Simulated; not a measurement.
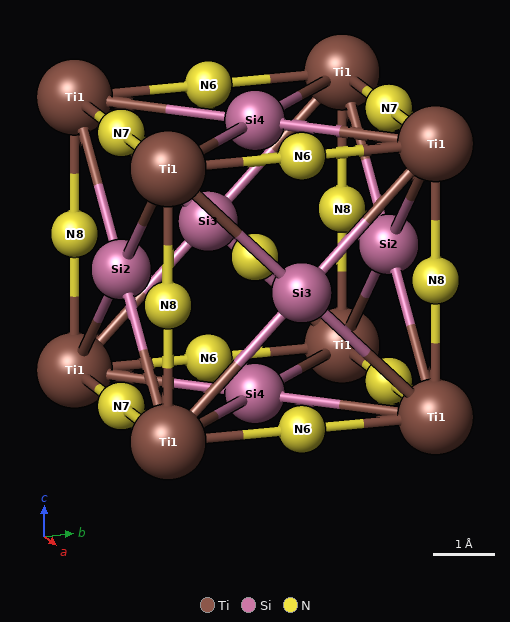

Fig. 1: The starting structure (ball-and-stick view of the cell of the calculation, seen slightly off an axis; atoms are numbered from 1 in the order of the input).

## Run report: TiSi$_{3}$N$_{4}$, geometry relaxation (part 1 of 3)

TiSi$_{3}$N$_{4}$ (8 atoms in the cell), computed with DFT PBE, scalar-relativistic, plane waves, PAW, spin-polarised.

The structure was made by a generator, so it may or may not be a known phase. Figures and captions count atoms from 1; the log counts them from 0 in places.

The input:
```yaml
crystal:
  lattice:
    - [4.65686067, 0.0, 0.0]
    - [0.0, 4.65686067, 0.0]
    - [0.0, 0.0, 4.65686067]
  atoms:
    - { symbol: Ti, position: [0.0, 0.0, 0.0], spin: 1.0 }
    - { symbol: Si, position: [0.5, 0.0, 0.5] }
    - { symbol: Si, position: [0.0, 0.5, 0.5] }
    - { symbol: Si, position: [0.5, 0.5, 0.0] }
    - { symbol: "N", position: [0.5, 0.5, 0.5] }
    - { symbol: "N", position: [0.0, 0.5, 0.0] }
    - { symbol: "N", position: [0.5, 0.0, 0.0] }
    - { symbol: "N", position: [0.0, 0.0, 0.5] }
basis:
  ecutwfc: 420
kpoints:
  mp_grid: { grid: [4, 4, 4] }
hamiltonian:
  xc: pbe
scf:
  occupations: { method: gaussian, width: 0.1 }
  lower_state_search: "off"
output:
  forces: true
  stress: true
  eigenvalues: true
  populations: true
magnetization:
  spin_polarized: true
relax:
  adjacent_minimum: "off"
  f_tol: 0.04
  max_steps: 70
  cell: { stress_tol: 0.4 }
```

Launched with:
```bash
dft run input.yaml --threads 1 --pin off --max-ram 2560MiB --backend cpu --events-out ev --progress --plain --runs-dir out
```

Output:
```
Engine: dft, aarch64-unknown-linux-gnu
Pseudopotentials: kind: paw
Pseudopotential: Ti, paw, valence charge 12, recommended cutoff 420 eV (normal), Ti.paw
Pseudopotential: Si, paw, valence charge 4, recommended cutoff 420 eV (normal), Si.paw
Pseudopotential: N, paw, valence charge 5, recommended cutoff 420 eV (normal), N.paw
Functional definition: PBE
  parameter kappa = 0.804
  parameter beta = 0.06672455060314922
  exchange = pbe_x(kappa = kappa, mu = beta*pi^2/3)
  correlation = pbe_c(beta = beta)
Crystal: 8 atoms, lattice volume = 100.990 Å³
Basis set: ecut = 420 eV, 1935 PW (Γ), exchange–correlation on 64×64×64 points (8 copies of the dense FFT grid, shifted against one another)
Bands: 31, of which v1, the nominal top of the filled ones, is band 22 counted from 1 (21 counted from 0)
Symmetry: 48 space group operations
Space group: Pm-3m (ITA 221), of the structure as read, at distance tolerance 4.7e-5 Å
Magnetic group: BNS 221.92 (UNI 1594), of the structure as read, at distance tolerance 4.7e-5 Å
k-points: 10 of 64
Non-local potential: Ti, projectors of the file, l = 0: 3, l = 1: 2, l = 2: 3, l = 3: 1
Non-local potential: Si, projectors of the file, l = 0: 2, l = 1: 2, l = 2: 2
Non-local potential: N, projectors of the file, l = 0: 2, l = 1: 2, l = 2: 1
PAW form: soft (Blöchl's): semilocal exchange-correlation on the pseudo side does not see the compensation charge
PAW one-centre angular grid: Ti, 590 points (default); XC on 64 Gauss nodes
PAW one-centre angular grid: Si, 110 points (default); XC on 64 Gauss nodes
PAW one-centre angular grid: N, 110 points (default); XC on 64 Gauss nodes
Initial density: superposition of atomic densities (chi_scale 0.1, normalization cell, long waves kept (reshape's long-wave potential 0.02 eV rms))
Starting moments: Σ|m| = 1 μB on 1 of 8 sites
Initial wavefunctions: pseudopotential atomic-orbital guess
Functional: x = pbe(κ = 0.804, μ = 0.2195149727645171), c = pbe(β = 0.06672455060314922)
SCF iter   1: F=—  HF=-5943.679862 eV  |F-HF|=—  |Δ(HF+E_count)|=         —  Δρ=9.26e-2 (↑9.26e-2 ↓4.43e-2)  dr2=3.87e1  dr2_m=7.79e-1  M=2.177 μB ∫|m|=2.218 μB  β_m=1.00  ethr=3.10e-3  ⟨swp⟩=6.3  Hψ=2739  notcnv=0
preconditioner: auto → Kerker (q_TF=auto, 2.375 Å⁻¹)  [metal: Δε(μ)=0.099 eV  Ē_g=8.465 eV  σ=0.100 eV  W_gap=0.50  n_scr=26 (ndim 8)  ℏωp=22.2 eV  f_vac=0.000  D(μ)=4.97/eV (n_scr^D=32)]
spin=Collinear: Kerker preconditioning applied to the charge; magnetization (m = ρ↑ − ρ↓) channel mixes plain (no charge-response kernel on spin).
SCF iter   2: F=—  HF=-5941.263051 eV  |F-HF|=—  |Δ(HF+E_count)|=    2.42e0  Δρ=6.68e-2 (↑6.68e-2 ↓2.76e-2)  dr2=7.00e0  dr2_m=1.16e0  M=0.740 μB ∫|m|=0.844 μB  β_m=0.30  ethr=3.10e-3  ⟨swp⟩=3.6  Hψ=1560  notcnv=0  defer=41
SCF iter   3: F=—  HF=-5940.608594 eV  |F-HF|=—  |Δ(HF+E_count)|=   6.54e-1  Δρ=1.73e-2 (↑1.69e-2 ↓1.73e-2)  dr2=1.53e0  dr2_m=6.69e-2  M=1.361 μB ∫|m|=1.435 μB  β_m=0.30  ethr=3.10e-3  ⟨swp⟩=2.5  Hψ=1332  notcnv=0  defer=54
SCF iter   4: F=—  HF=-5940.384676 eV  |F-HF|=—  |Δ(HF+E_count)|=   2.24e-1  Δρ=1.27e-2 (↑1.18e-2 ↓1.27e-2)  dr2=3.34e-1  dr2_m=6.16e-2  M=1.276 μB ∫|m|=1.354 μB  β_m=0.30  ethr=3.10e-3  ⟨swp⟩=2.5  Hψ=1026  notcnv=0  defer=51
SCF iter   5: F=—  HF=-5940.370730 eV  |F-HF|=—  |Δ(HF+E_count)|=   1.39e-2  Δρ=1.88e-2 (↑1.88e-2 ↓7.64e-3)  dr2=2.30e-1  dr2_m=1.54e-1  M=0.962 μB ∫|m|=1.075 μB  β_m=0.30  ethr=7.58e-4  ⟨swp⟩=3.0  Hψ=1126  notcnv=0  defer=46
SCF iter   6: F=—  HF=-5940.370220 eV  |F-HF|=—  |Δ(HF+E_count)|=   5.10e-4  Δρ=6.71e-3 (↑5.06e-3 ↓6.71e-3)  dr2=7.66e-3  dr2_m=3.00e-2  M=1.090 μB ∫|m|=1.181 μB  β_m=1.00  ethr=5.24e-4  ⟨swp⟩=2.1  Hψ=808  notcnv=0  defer=47
SCF iter   7: F=—  HF=-5940.381851 eV  |F-HF|=—  |Δ(HF+E_count)|=   1.16e-2  Δρ=3.02e-3 (↑3.02e-3 ↓1.94e-3)  dr2=6.75e-3  dr2_m=4.36e-3  M=0.999 μB ∫|m|=1.104 μB  β_m=0.30  ethr=1.74e-5  ⟨swp⟩=2.5  Hψ=970  notcnv=0  defer=47
SCF iter   8: F=—  HF=-5940.388949 eV  |F-HF|=—  |Δ(HF+E_count)|=   7.10e-3  Δρ=3.84e-3 (↑3.84e-3 ↓2.15e-3)  dr2=6.67e-2  dr2_m=7.67e-4  M=1.095 μB ∫|m|=1.181 μB  β_m=1.00  ethr=1.54e-5  ⟨swp⟩=2.1  Hψ=917  notcnv=0  defer=47
SCF iter   9: F=—  HF=-5940.383931 eV  |F-HF|=—  |Δ(HF+E_count)|=   5.02e-3  Δρ=1.88e-3 (↑1.66e-3 ↓1.88e-3)  dr2=2.41e-4  dr2_m=2.87e-3  M=1.016 μB ∫|m|=1.115 μB  β_m=0.30  ethr=1.54e-5  ⟨swp⟩=2.3  Hψ=898  notcnv=0  defer=47
SCF iter  10: F=—  HF=-5940.384757 eV  |F-HF|=—  |Δ(HF+E_count)|=   8.26e-4  Δρ=1.64e-3 (↑1.64e-3 ↓1.55e-3)  dr2=3.16e-5  dr2_m=2.34e-3  M=1.000 μB ∫|m|=1.102 μB  β_m=0.30  ethr=5.49e-7  ⟨swp⟩=2.1  Hψ=782  notcnv=0  defer=47
SCF iter  11: F=—  HF=-5940.385392 eV  |F-HF|=—  |Δ(HF+E_count)|=   6.34e-4  Δρ=1.68e-3 (↑1.68e-3 ↓1.25e-3)  dr2=4.35e-4  dr2_m=1.99e-3  M=0.986 μB ∫|m|=1.088 μB  β_m=0.30  ethr=7.17e-8  ⟨swp⟩=2.0  Hψ=1052  notcnv=0  defer=47
SCF iter  12: F=—  HF=-5940.385875 eV  |F-HF|=—  |Δ(HF+E_count)|=   4.83e-4  Δρ=1.53e-3 (↑1.53e-3 ↓9.95e-4)  dr2=6.52e-4  dr2_m=1.46e-3  M=0.976 μB ∫|m|=1.079 μB  β_m=0.30  ethr=7.17e-8  ⟨swp⟩=2.0  Hψ=977  notcnv=0  defer=47
SCF iter  13: F=—  HF=-5940.386225 eV  |F-HF|=—  |Δ(HF+E_count)|=   3.50e-4  Δρ=1.44e-3 (↑1.44e-3 ↓7.72e-4)  dr2=1.02e-3  dr2_m=1.11e-3  M=0.968 μB ∫|m|=1.070 μB  β_m=0.30  ethr=7.17e-8  ⟨swp⟩=2.1  Hψ=893  notcnv=0  defer=47
SCF iter  14: F=—  HF=-5940.386749 eV  |F-HF|=—  |Δ(HF+E_count)|=   5.24e-4  Δρ=1.96e-3 (↑1.96e-3 ↓5.26e-4)  dr2=4.82e-3  dr2_m=1.34e-3  M=0.952 μB ∫|m|=1.056 μB  β_m=0.30  ethr=7.17e-8  ⟨swp⟩=2.3  Hψ=985  notcnv=0  defer=47
SCF iter  15: F=—  HF=-5940.386825 eV  |F-HF|=—  |Δ(HF+E_count)|=   7.56e-5  Δρ=1.56e-3 (↑1.56e-3 ↓3.65e-4)  dr2=3.48e-3  dr2_m=7.83e-4  M=0.949 μB ∫|m|=1.051 μB  β_m=0.30  ethr=7.17e-8  ⟨swp⟩=2.0  Hψ=1007  notcnv=0  defer=47
Mixer restart at iter 15: flushing history
spin-set hold released at iteration 15 (site moments' squared step at or under half its running peak, from the soft ceiling on): the magnetisation degrees of freedom join the quasi-Newton model from the next iteration; the mixer history was flushed
SCF iter  16: F=—  HF=-5940.386686 eV  |F-HF|=—  |Δ(HF+E_count)|=   1.38e-4  Δρ=4.53e-4 (↑1.78e-4 ↓4.53e-4)  dr2=2.08e-4  dr2_m=6.04e-5  M=0.961 μB ∫|m|=1.061 μB  β_m=0.30  ethr=7.17e-8  ⟨swp⟩=2.2  Hψ=1026  notcnv=0  defer=47
SCF iter  17: F=—  HF=-5940.386689 eV  |F-HF|=—  |Δ(HF+E_count)|=   2.25e-6  Δρ=4.79e-4 (↑4.79e-4 ↓3.00e-4)  dr2=1.50e-4  dr2_m=1.33e-4  M=0.954 μB ∫|m|=1.054 μB  β_m=0.36  ethr=7.17e-8  ⟨swp⟩=2.0  Hψ=1055  notcnv=0  defer=47
SCF iter  18: F=—  HF=-5940.386737 eV  |F-HF|=—  |Δ(HF+E_count)|=   4.81e-5  Δρ=1.65e-4 (↑1.21e-4 ↓1.65e-4)  dr2=1.10e-5  dr2_m=1.73e-5  M=0.951 μB ∫|m|=1.049 μB  β_m=0.51  ethr=7.17e-8  ⟨swp⟩=2.1  Hψ=942  notcnv=0  defer=47
SCF iter  19: F=—  HF=-5940.386395 eV  |F-HF|=—  |Δ(HF+E_count)|=   3.41e-4  Δρ=2.22e-5 (↑2.09e-5 ↓2.22e-5)  dr2=9.81e-7  dr2_m=1.72e-7  M=0.946 μB ∫|m|=1.043 μB  β_m=0.63  ethr=2.51e-8  ⟨swp⟩=2.0  Hψ=1017  notcnv=0  defer=47
SCF iter  20: F=—  HF=-5940.386396 eV  |F-HF|=—  |Δ(HF+E_count)|=   1.11e-7  Δρ=9.25e-6 (↑9.25e-6 ↓8.30e-6)  dr2=3.04e-7  dr2_m=3.50e-8  M=0.945 μB ∫|m|=1.042 μB  β_m=0.71  ethr=2.23e-9  ⟨swp⟩=2.1  Hψ=879  notcnv=0  defer=47
SCF iter  21: F=—  HF=-5940.386396 eV  |F-HF|=—  |Δ(HF+E_count)|=   2.65e-9  Δρ=6.63e-6 (↑6.63e-6 ↓3.48e-6)  dr2=2.13e-7  dr2_m=4.19e-9  M=0.945 μB ∫|m|=1.042 μB  β_m=0.78  ethr=6.90e-10  ⟨swp⟩=2.2  Hψ=823  notcnv=0  defer=47
iter 22 did not close the SCF: its close was put off until two iterations running show no level that it waits for move by more than its bar (scf_convergence_deferred on its scf_iter line)
SCF iter  22: F=-5940.386396 eV  HF=-5940.386396 eV  |F-HF|=3.01e-9  |Δ(HF+E_count)|=   8.15e-9  Δρ=1.45e-6 (↑1.45e-6 ↓8.34e-7)  dr2=4.98e-9  dr2_m=4.19e-10  M=0.945 μB ∫|m|=1.042 μB  β_m=0.87  ethr=2.27e-10  ⟨swp⟩=10.0  Hψ=2430  notcnv=0
iter 23 did not close the SCF: its close was put off until two iterations running show no level that it waits for move by more than its bar (scf_convergence_deferred on its scf_iter line)
SCF iter  23: F=-5940.386396 eV  HF=-5940.386396 eV  |F-HF|=4.00e-10  |Δ(HF+E_count)|=  1.60e-10  Δρ=6.82e-7 (↑6.82e-7 ↓2.04e-7)  dr2=5.90e-10  dr2_m=1.38e-10  M=0.945 μB ∫|m|=1.042 μB  β_m=0.94  ethr=1.13e-11  ⟨swp⟩=1.6  Hψ=1555  notcnv=0
SCF iter  24: F=-5940.386396 eV  HF=-5940.386396 eV  |F-HF|=9.09e-13  |Δ(HF+E_count)|=  6.64e-11  Δρ=6.00e-8 (↑5.14e-8 ↓6.00e-8)  dr2=2.53e-12  dr2_m=2.17e-12  M=0.945 μB ∫|m|=1.042 μB  ethr=1.34e-12  ⟨swp⟩=1.0  Hψ=1451  notcnv=0
SCF 1 converged in 24 iterations: F = -5940.386396 eV  dr2 = 2.53e-12
  greatest PAW one-centre occupation: 0.999 electrons in one spin orbital (limit 2), on the Ti atom at site 0 (counted from 0), in its partial waves of l = 0
relax step   1: F+E_penalty+E_count = -5940.38639555 eV  Δ(F+E_penalty+E_count) = +0.000e0 eV  max|allowed force component| = 1.229e-29 eV/Å  Δτ_max = 0.0000 Å  P = -30.035 GPa  Ω = 100.990 Å³  (24 SCF iters, dr2 threshold 1.00e-7 eV, accepted)
Crystal: 8 atoms, lattice volume = 86.929 Å³
Basis set: ecut = 420 eV, 1743 PW (Γ), exchange–correlation on 64×64×64 points (8 copies of the dense FFT grid, shifted against one another)
Initial density: handed on by an earlier stage of this run
Starting moments: Σ|m| = 1 μB on 1 of 8 sites; this step starts from the density that it was given
Initial wavefunctions: those handed on with the density
SCF iter   1: F=—  HF=-5942.890209 eV  |F-HF|=—  |Δ(HF+E_count)|=         —  Δρ=2.87e-2 (↑2.87e-2 ↓1.16e-2)  dr2=2.95e0  dr2_m=7.78e-2  M=1.493 μB ∫|m|=1.503 μB  β_m=0.30  ethr=3.10e-3  ⟨swp⟩=7.2  Hψ=2471  notcnv=0
preconditioner: auto → Kerker (q_TF=auto, 2.436 Å⁻¹)  [metal: Δε(μ)=0.068 eV  Ē_g=9.813 eV  σ=0.100 eV  W_gap=0.35  n_scr=18 (ndim 8)  ℏωp=23.9 eV  f_vac=0.000  D(μ)=4.75/eV (n_scr^D=32)]
spin=Collinear: Kerker preconditioning applied to the charge; magnetization (m = ρ↑ − ρ↓) channel mixes plain (no charge-response kernel on spin).
SCF iter   2: F=—  HF=-5942.675665 eV  |F-HF|=—  |Δ(HF+E_count)|=   2.15e-1  Δρ=1.59e-2 (↑1.59e-2 ↓8.27e-3)  dr2=4.10e-1  dr2_m=4.28e-2  M=0.816 μB ∫|m|=0.871 μB  β_m=0.27  ethr=3.10e-3  ⟨swp⟩=2.2  Hψ=930  notcnv=0  defer=34
SCF iter   3: F=—  HF=-5942.627867 eV  |F-HF|=—  |Δ(HF+E_count)|=   4.78e-2  Δρ=5.24e-3 (↑5.24e-3 ↓5.02e-3)  dr2=1.05e-1  dr2_m=7.55e-3  M=0.949 μB ∫|m|=0.983 μB  β_m=0.45  ethr=9.32e-4  ⟨swp⟩=2.0  Hψ=770  notcnv=0  defer=40
SCF iter   4: F=—  HF=-5942.609200 eV  |F-HF|=—  |Δ(HF+E_count)|=   1.87e-2  Δρ=4.35e-3 (↑4.35e-3 ↓3.04e-3)  dr2=1.05e-2  dr2_m=9.28e-3  M=0.798 μB ∫|m|=0.835 μB  β_m=0.72  ethr=2.38e-4  ⟨swp⟩=2.2  Hψ=965  notcnv=0  defer=41
SCF iter   5: F=—  HF=-5942.618589 eV  |F-HF|=—  |Δ(HF+E_count)|=   9.39e-3  Δρ=5.73e-3 (↑5.73e-3 ↓2.37e-3)  dr2=2.97e-2  dr2_m=1.06e-2  M=0.614 μB ∫|m|=0.655 μB  β_m=0.86  ethr=2.39e-5  ⟨swp⟩=2.3  Hψ=983  notcnv=0  defer=41
SCF iter   6: F=—  HF=-5942.625865 eV  |F-HF|=—  |Δ(HF+E_count)|=   7.28e-3  Δρ=4.19e-3 (↑4.19e-3 ↓1.07e-3)  dr2=3.95e-2  dr2_m=2.58e-3  M=0.485 μB ∫|m|=0.516 μB  β_m=0.82  ethr=2.39e-5  ⟨swp⟩=2.0  Hψ=999  notcnv=0  defer=46
SCF iter   7: F=—  HF=-5942.622025 eV  |F-HF|=—  |Δ(HF+E_count)|=   3.84e-3  Δρ=6.68e-4 (↑6.68e-4 ↓3.97e-4)  dr2=9.49e-4  dr2_m=1.64e-4  M=0.518 μB ∫|m|=0.541 μB  β_m=0.91  ethr=2.39e-5  ⟨swp⟩=2.2  Hψ=883  notcnv=0  defer=45
SCF iter   8: F=—  HF=-5942.621978 eV  |F-HF|=—  |Δ(HF+E_count)|=   4.67e-5  Δρ=1.00e-4 (↑1.00e-4 ↓7.65e-5)  dr2=5.84e-6  dr2_m=4.84e-6  M=0.515 μB ∫|m|=0.535 μB  β_m=0.95  ethr=2.16e-6  ⟨swp⟩=1.7  Hψ=709  notcnv=0  defer=45
SCF iter   9: F=—  HF=-5942.621970 eV  |F-HF|=—  |Δ(HF+E_count)|=   7.58e-6  Δρ=2.94e-5 (↑2.45e-5 ↓2.94e-5)  dr2=6.10e-7  dr2_m=4.65e-7  M=0.511 μB ∫|m|=0.531 μB  β_m=0.98  ethr=1.82e-9  ⟨swp⟩=7.8  Hψ=3018  notcnv=0
iter 10 did not close the SCF: its close was put off for a magnetic moment that had not settled (scf_convergence_deferred on its scf_iter line)
SCF iter  10: F=-5942.621971 eV  HF=-5942.621971 eV  |F-HF|=1.94e-7  |Δ(HF+E_count)|=   6.88e-7  Δρ=1.36e-5 (↑1.36e-5 ↓4.58e-6)  dr2=2.44e-7  dr2_m=4.32e-8  M=0.513 μB ∫|m|=0.533 μB  β_m=0.99  ethr=1.39e-9  ⟨swp⟩=2.6  Hψ=2016  notcnv=0
SCF iter  11: F=-5942.621971 eV  HF=-5942.621971 eV  |F-HF|=1.51e-9  |Δ(HF+E_count)|=   4.59e-9  Δρ=1.18e-6 (↑1.15e-6 ↓1.18e-6)  dr2=2.72e-9  dr2_m=5.26e-10  M=0.513 μB ∫|m|=0.532 μB  ethr=5.55e-10  ⟨swp⟩=2.0  Hψ=1777  notcnv=0
SCF 2 converged in 11 iterations: F = -5942.621971 eV  dr2 = 2.72e-9
[... from here on the iterations of each SCF are left out, up to the last one ...]
relax step   2: F+E_penalty+E_count = -5942.62197105 eV  Δ(F+E_penalty+E_count) = -2.236e0 eV  max|allowed force component| = 2.901e-30 eV/Å  Δτ_max = 0.0000 Å  P = -17.958 GPa  Ω = 86.929 Å³  energy of the carried Pulay correction = +3.349e-2 eV  (11 SCF iters, dr2 threshold 8.00e-7 eV, accepted)
Crystal: 8 atoms, lattice volume = 74.237 Å³
Basis set: ecut = 420 eV, 1419 PW (Γ), exchange–correlation on 64×64×64 points (8 copies of the dense FFT grid, shifted against one another)
preconditioner: auto → Kerker (q_TF=auto, 2.501 Å⁻¹)  [metal: Δε(μ)=0.070 eV  Ē_g=11.187 eV  σ=0.100 eV  W_gap=0.37  n_scr=18 (ndim 8)  ℏωp=25.9 eV  f_vac=0.000  D(μ)=6.70/eV (n_scr^D=80)]
spin=Collinear: Kerker preconditioning applied to the charge; magnetization (m = ρ↑ − ρ↓) channel mixes plain (no charge-response kernel on spin).
preconditioner: auto → Resta (q_TF=auto, 2.501 Å⁻¹)  ε∞=6.1  [insulator: Δε(μ)=0.120 eV  Ē_g=11.407 eV  σ=0.100 eV  W_gap=0.60  n_scr=18 (ndim 8)  ℏωp=25.9 eV  f_vac=0.000  D(μ)=4.62/eV (n_scr^D=56)  ε∞_Penn≈6.1]
spin=Collinear: Resta preconditioning applied to the charge; magnetization (m = ρ↑ − ρ↓) channel mixes plain (no charge-response kernel on spin).
SCF 3 converged in 10 iterations: F = -5943.291944 eV  dr2 = 6.99e-9
relax step   3: F+E_penalty+E_count = -5943.29194365 eV  Δ(F+E_penalty+E_count) = -6.700e-1 eV  max|allowed force component| = 2.876e-30 eV/Å  Δτ_max = 0.0000 Å  P = +4.432 GPa  Ω = 74.237 Å³  energy of the carried Pulay correction = +6.835e-2 eV  (10 SCF iters, dr2 threshold 8.00e-7 eV, accepted)
Crystal: 8 atoms, lattice volume = 76.446 Å³
Basis set: ecut = 420 eV, 1503 PW (Γ), exchange–correlation on 64×64×64 points (8 copies of the dense FFT grid, shifted against one another)
preconditioner: auto → Kerker (q_TF=auto, 2.488 Å⁻¹)  [metal: Δε(μ)=0.060 eV  Ē_g=11.141 eV  σ=0.100 eV  W_gap=0.31  n_scr=18 (ndim 8)  ℏωp=25.5 eV  f_vac=0.000  D(μ)=6.27/eV (n_scr^D=80)]
spin=Collinear: Kerker preconditioning applied to the charge; magnetization (m = ρ↑ − ρ↓) channel mixes plain (no charge-response kernel on spin).
SCF 4 converged in 10 iterations: F = -5943.309440 eV  dr2 = 6.88e-9
relax step   4: F+E_penalty+E_count = -5943.30944024 eV  Δ(F+E_penalty+E_count) = -1.750e-2 eV  max|allowed force component| = 1.233e-30 eV/Å  Δτ_max = 0.0000 Å  P = -0.816 GPa  Ω = 76.446 Å³  energy of the carried Pulay correction = +6.192e-2 eV  (10 SCF iters, dr2 threshold 8.00e-7 eV, accepted)
Crystal: 8 atoms, lattice volume = 76.083 Å³
preconditioner: auto → Kerker (q_TF=auto, 2.490 Å⁻¹)  [metal: Δε(μ)=0.048 eV  Ē_g=11.158 eV  σ=0.100 eV  W_gap=0.27  n_scr=18 (ndim 8)  ℏωp=25.5 eV  f_vac=0.000  D(μ)=5.37/eV (n_scr^D=56)]
spin=Collinear: Kerker preconditioning applied to the charge; magnetization (m = ρ↑ − ρ↓) channel mixes plain (no charge-response kernel on spin).
SCF 5 converged in 7 iterations: F = -5943.311425 eV  dr2 = 7.18e-9
relax step   5: F+E_penalty+E_count = -5943.31142506 eV  Δ(F+E_penalty+E_count) = -1.985e-3 eV  max|allowed force component| = 7.987e-30 eV/Å  Δτ_max = 0.0000 Å  P = -0.011 GPa  Ω = 76.083 Å³  energy of the carried Pulay correction = +6.297e-2 eV  (7 SCF iters, dr2 threshold 8.00e-7 eV, accepted)
Basis set: ecut = 420 eV, 1503 PW (Γ), exchange–correlation on 60×60×60 points (8 copies of the dense FFT grid, shifted against one another)
Initial wavefunctions: pseudopotential atomic-orbital guess (no wavefunctions were taken with the density)
preconditioner: auto → Kerker (q_TF=auto, 2.490 Å⁻¹)  [metal: Δε(μ)=0.038 eV  Ē_g=11.165 eV  σ=0.100 eV  W_gap=0.21  n_scr=18 (ndim 8)  ℏωp=25.5 eV  f_vac=0.000  D(μ)=5.55/eV (n_scr^D=80)]
spin=Collinear: Kerker preconditioning applied to the charge; magnetization (m = ρ↑ − ρ↓) channel mixes plain (no charge-response kernel on spin).
SCF 6 converged in 6 iterations: F = -5943.292196 eV  dr2 = 1.19e-9
```

Cost: the PBE cell relaxation behind this (8 atoms in its input) took 37 s of wall time on one thread of Arm Neoverse V2, with a peak memory of 0.4 GiB. The host was shared, so the time is rough. The program was a development build.
